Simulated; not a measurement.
# Counting the atoms in a cell of LuBi

LuBi, cubic, space group Fm3̄m (No. 225); a = 6.133 Å. This is the relaxed structure, by PBEsol.

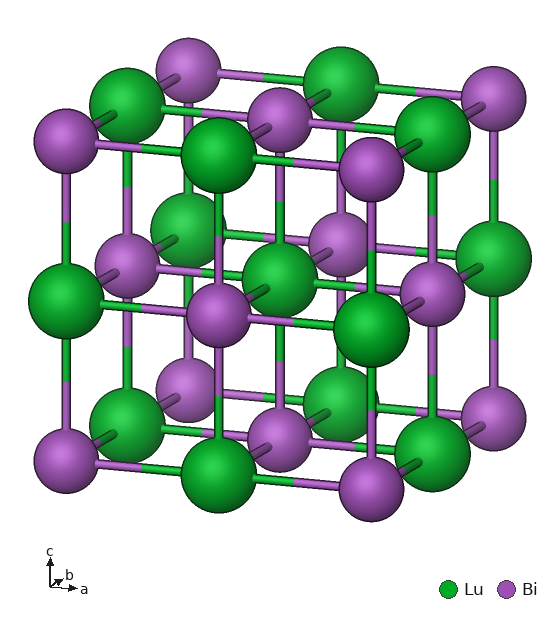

The picture shows more atoms than one cell owns: a corner is shared by eight cells, an edge by four and a face by two. That gives:

| element | place | drawn | share of each | atoms |
| --- | --- | --- | --- | --- |
| Lu | on an edge | 12 | 1/4 | 3 |
| Lu | inside | 1 | 1 | 1 |
| Bi | at a corner | 8 | 1/8 | 1 |
| Bi | on a face | 6 | 1/2 | 3 |

So the cell holds 4 Lu and 4 Bi, which is four formula units of LuBi.

Its volume is 230.72 Å³ and the atoms in it weigh 1535.79 u, so the density is 1535.79 × 1.6605 / 230.72 = 11.05 g/cm³.

The run says nothing on whether this crystal structure is the stable one.

The run (cell relaxation, PBEsol, LuBi, 2 atoms, k-mesh 14×14×14, cutoff 420 eV) took 27 s on 4 threads of Intel Xeon at 2.50GHz (Skylake/Cascade Lake), shared host.
